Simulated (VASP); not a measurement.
# Density of states of TaAs

TaAs (space group I4₁md, No. 109), a = 3.466 Å and c = 11.738 Å. Computed with PBE in VASP (10 × 10 × 10 k-points). The cell was relaxed with PBE. Zero is the Fermi level.

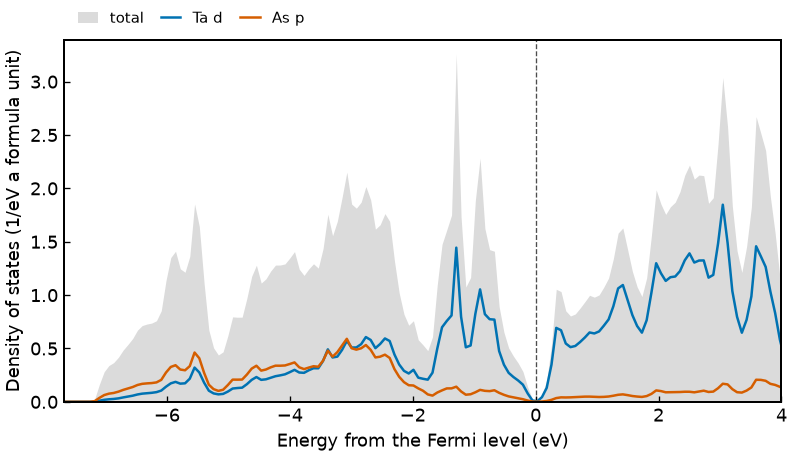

The density of states at the Fermi level is 0.00056 per eV and formula unit; within 0.3 eV of it the states are mostly Ta d (about 60 %). That is little: over the 2 eV below, the mean is 1.1, so the Fermi level sits in a dip. The filled states reach without a break from zero down to about −7.2 eV and hold 8 electrons a formula unit. The run's other 8 electrons a formula unit lie deeper. Shares are parts of the total, and like the curves by orbital they count only what lies inside spheres round the atoms. No spin–orbit coupling is included, which for Ta changes the states noticeably.

Measured cost: 54 s on 4 MPI ranks of AMD EPYC 7R43 (Zen 3), shared host (VASP, SCF and DOS, PBE, TaAs, 4 atoms, k-mesh 10×10×10, cutoff 400 eV).
